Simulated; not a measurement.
# Magnetic order in a calculation of MnSe

MnSe, hexagonal, space group P6₃/mmc (No. 194). Collinear spins, PBEsol+U. Red arrows stand for moments up, blue ones for moments down; the arrows' direction in space is only a way to draw them. Other atoms are drawn small. Thin lines mark a cell that repeats in the calculation.

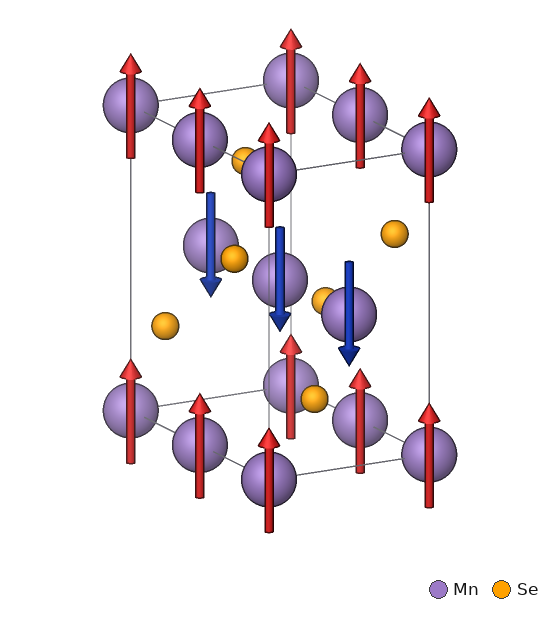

The Mn atoms carry 4.41 μB each, as the program attributes them to the atoms. Counted once each, as many moments point up as down, so the order is antiferromagnetic; the picture shows some atoms more than once. Seen from any one Mn atom, both Mn at 2.99 Å are parallel; of the 6 Mn at 3.86 Å, 2 are parallel and 4 antiparallel; of the 12 Mn at 4.88 Å, 4 are parallel and 8 antiparallel. Whether this order is the lowest in energy takes runs of other orders to tell.

Run time: 16 s on 4 threads of Arm Neoverse V1, shared host (SCF, PBEsol+U, spin-polarised, MnSe, 8 atoms, k-mesh 8×4×4, cutoff 420 eV).
